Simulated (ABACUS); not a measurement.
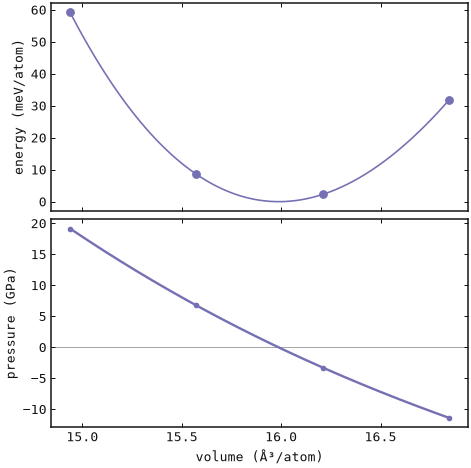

The plot gives the computed energy and pressure against volume for Mo, space group Im-3m (No. 229).

Cell as given: a = 2.743 Å, b = 2.743 Å, c = 2.743 Å, α = 109.47°, β = 109.47°, γ = 109.47°; 1 atom.

How it was computed, with ABACUS 3.10.1: DFT in plane waves or numerical atomic orbitals with pseudopotentials, no spin polarisation; energies at scaled volumes of the given cell, shape and fractions fixed, counted from the fit's minimum, third-order Birch-Murnaghan fit. Level: RPBE.

```
         setting                                value
          k mesh                             10×10×10
     occupations                          Fermi–Dirac
  smearing width                              0.05 eV
      potentials  PseudoDojo NC SR 0.4.1 PBE standard
     wave cutoff                              1102 eV
  density cutoff                              4408 eV
program settings                             basis pw
```

> Give the fitted equation-of-state parameters.

A third-order Birch–Murnaghan fit gives V0 = 15.99 Å³/atom, B0 = 244 GPa and B′ = 4.4.

> How does the pressure vary with volume?

It falls from 19.16 GPa at volume 14.94 Å³/atom to −11.40 GPa at 16.85 Å³/atom, and changes sign near 16.00 Å³/atom.

The computed values:

```
volume (Å³/atom)  energy (meV/atom)  pressure (GPa)
           14.94              59.23           19.16
           15.57               8.57            6.75
           16.21               2.27           -3.28
           16.85              31.80          -11.40
```

Run times: 4 of the runs behind this (RPBE equation of state) needed 3 to 4.8 s of wall time each, on 4 MPI ranks of Intel Xeon Platinum 8375C (Ice Lake). The hosts were shared with other jobs, which can slow a run.
